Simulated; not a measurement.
# V2Ge: the cost of one run

Program: an electronic-structure code. Level of theory: DFT PBE, scalar-relativistic, plane waves, PAW. These are calculated values, not measurements.

1 further run of the same task is left out (set aside as unsound or not needed).

### 1 The starting structure

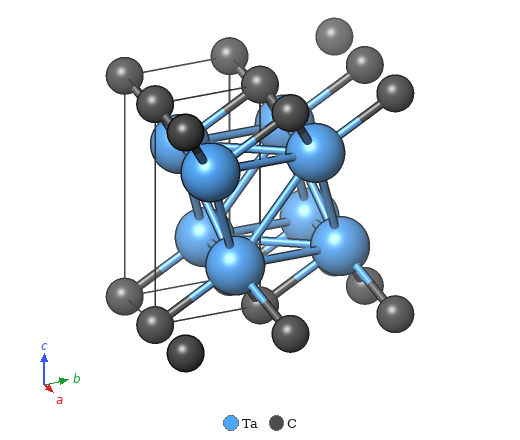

The starting structure, seen slightly off an axis (tantalum blue, carbon dark grey). 2×2×1 cells are drawn. Atoms on the faces are drawn again on the opposite ones.

Structure file:

```cif
data_structure
_symmetry_space_group_name_H-M 'P-3m1'
_symmetry_Int_Tables_number 164
_cell_length_a 3.1216
_cell_length_b 3.1216
_cell_length_c 4.9616
_cell_angle_alpha 90.000
_cell_angle_beta 90.000
_cell_angle_gamma 120.000
_cell_volume 41.87
loop_
_atom_site_label
_atom_site_type_symbol
_atom_site_symmetry_multiplicity
_atom_site_Wyckoff_symbol
_atom_site_fract_x
_atom_site_fract_y
_atom_site_fract_z
_atom_site_occupancy
Ta1 Ta 2 d 0.33333 0.66667 0.25289 1
C1 C 1 a 0.00000 0.00000 0.00000 1
```

This cell was relaxed beforehand with the same method: volume 13.96 Å³/atom, gap on the mesh none (metal).

### 2 C → Ge, Ta → V: the starting cell

The start of V2Ge: fractional positions of relaxed Ta2C, cell scaled by 1.016, a guess from tabulated radii. Atoms that may carry a moment start with parallel spins.

### 3 Quick check of gap, pressure and forces (V2Ge)

File input.yaml:

```yaml
crystal:
  lattice:
    - [3.1723696529, 0.0, 0.0]
    - [-1.5861848265, 2.7473527096, 0.0]
    - [0.0, 0.0, 5.0422857503]
  atoms:
    - { symbol: V, position: [0.3333333333, 0.6666666667, 0.2528875996], spin: 2.0 }
    - { symbol: V, position: [0.6666666667, 0.3333333333, 0.7471124004], spin: 2.0 }
    - { symbol: Ge, position: [0.0, 0.0, 0.0] }
basis:
  ecutwfc: 420
kpoints:
  mp_grid: { grid: [6, 6, 4] }
hamiltonian:
  xc: pbe
scf:
  occupations: { method: gaussian, width: 0.1 }
  lower_state_search: "off"
output:
  forces: true
  stress: true
  eigenvalues: true
  populations: true
magnetization:
  spin_polarized: true
```

Command:

```bash
dft run input.yaml --threads 1 --pin off --max-ram 1331MiB --backend cpu --events-out ev --progress --plain --runs-dir out
```

Q: Estimate wall time and peak memory on 1 thread of an x86-64 CPU, shared host.

About 2.8 s, with a peak of 0.39 GiB.
